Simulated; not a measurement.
```xyz
1
Lattice="2.0418 -2.0963 2.0865 -2.0568 -2.1557 -2.1308 2.1459 2.1113 -2.1757" Properties=species:S:1:pos:R:3 pbc="T T T"
La    0.0000    0.0000    0.0000
```

Space group P-1; a structure from a database of computed crystals, not necessarily the ambient phase; changed on purpose from its base cell (cell strained at random at fixed volume).

All numbers below come from Kohn-Sham DFT of a periodic cell, PBE, SSSP precision PAW.

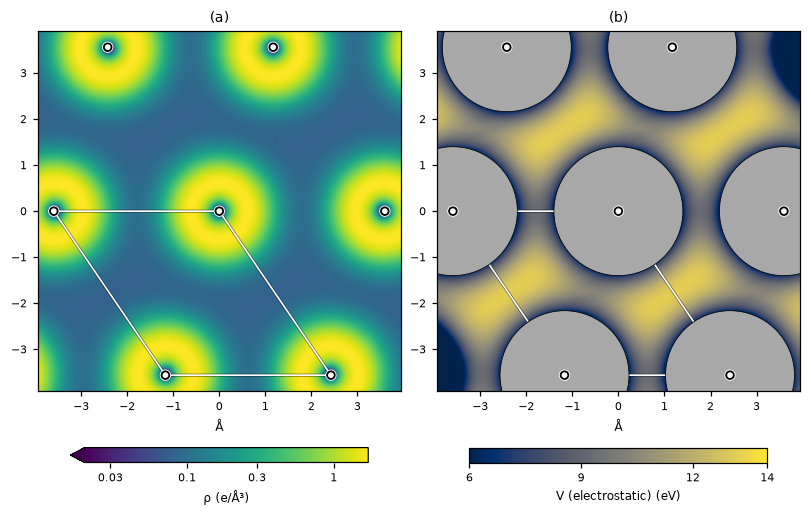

La. (a) valence electron density; (b) electrostatic potential energy of an electron on the (011̄) plane of the conventional cell. Circles mark the nuclei in the plane (La). Grey discs cover the atomic cores in the potential map.

The density is the valence pseudo-density of a PAW calculation; it isn't the true density close to the nuclei.

### Describe what can be read from this map.

The plane passes through La nuclei. La–La (3.59 Å): ρ at the midpoint is about 0.1 e/Å³. Between the atoms the lowest density in this plane is 0.08 e/Å³. Outside the cores the potential energy rises away from the atoms and is highest about 2.2 Å from the nearest atoms; its zero is arbitrary.

Timing: the run behind this took 3.8 s of wall time on 2 threads of AMD EPYC 7B13 (Zen 3). The host was shared, and the program was a development build.
